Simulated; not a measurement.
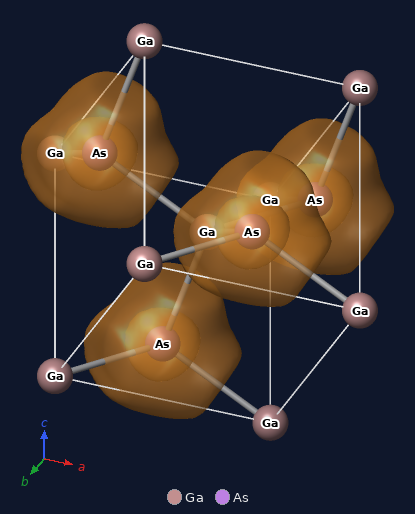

*GaAs. Isosurface of the electron localisation function at 0.55 (orange), seen at an oblique angle. Core shells and regions of very low density are left out. Sticks mark near contacts.*

Space group I-4m2; changed on purpose from its base cell (strain +e along x and -e along y +0.0000, strain +e along z and -e/2 along x and y -0.1500); PAW files of the earlier set (soft_1).

Method: DFT PBEsol, scalar-relativistic, plane waves, PAW.

Core electrons are frozen (PAW), and the valence fields are smoothed inside the atomic spheres.

```xyz
4
Lattice="3.0415 0.0000 3.0415 -3.0415 0.0000 3.0415 0.0000 -4.8098 0.0000" Properties=species:S:1:pos:R:3 pbc="T T T"
Ga    0.0000    0.0000    0.0000
Ga    0.0000   -2.4049    3.0415
As   -1.5208   -3.6074    1.5208
As    1.5208   -1.2025    1.5208
```

Q: Describe the localisation domains.

A: At this value the surface marks out two regions on As in which the atom's valence shell and bonds are merged, counted in one cell of 4 atoms. Regions shared between cells count once. Profiles from the grid: Ga–As (2.46 Å): the ELF peaks at about 0.80 between the atoms.

Q: Does the calculation give a band gap?

A: It is gapless in this calculation (a metal or semimetal).

The PBEsol single point behind this (2 atoms in its input) took 9 s on one thread of AMD EPYC 7R43 (Zen 3), with a peak memory of 0.44 GiB. The command was `dft run input.yaml --threads 1 --pin off --max-ram 2048MiB --backend cpu --events-out ev --progress --plain --runs-dir out`. The host was shared, and the program was a development build.
